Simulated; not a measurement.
# Spin–orbit coupling in the absorption of KI

KI in the cubic space group Fm3̄m, with a = 7.066 Å. Both runs use PBE on 6 × 6 × 6 k-points, for independent particles; one adds spin–orbit coupling. The plot shows ε₂.

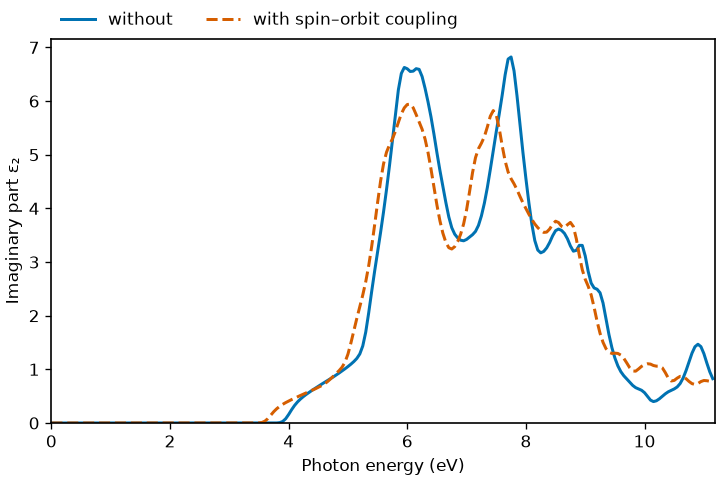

| run | smallest vertical gap (eV) | ε∞ |
| --- | --- | --- |
| without | 3.97 | 3.24 |
| with spin–orbit coupling | 3.65 | 3.26 |

The coupling changes the smallest vertical gap by −0.32 eV. In the range drawn the two curves lie at most 33 % of the tallest peak apart. Small bumps can be left over from the k-mesh. Excitons are missing, so measured absorption is stronger near its onset. Local fields are left out. PBE as a rule gives too small a gap.

Unless a measurement is named, the values are calculated.

Wall times of the underlying runs (SCF and optical response, KI, 2 atoms, k-mesh 6×6×6, cutoff 420 eV, dense mesh 6×6×6), all on 4 threads of Intel Xeon Platinum 8488C (Sapphire Rapids), shared host:

| level | wall time |
| --- | --- |
| PBE | 4 s |
| PBE, spin-orbit | 30 s |
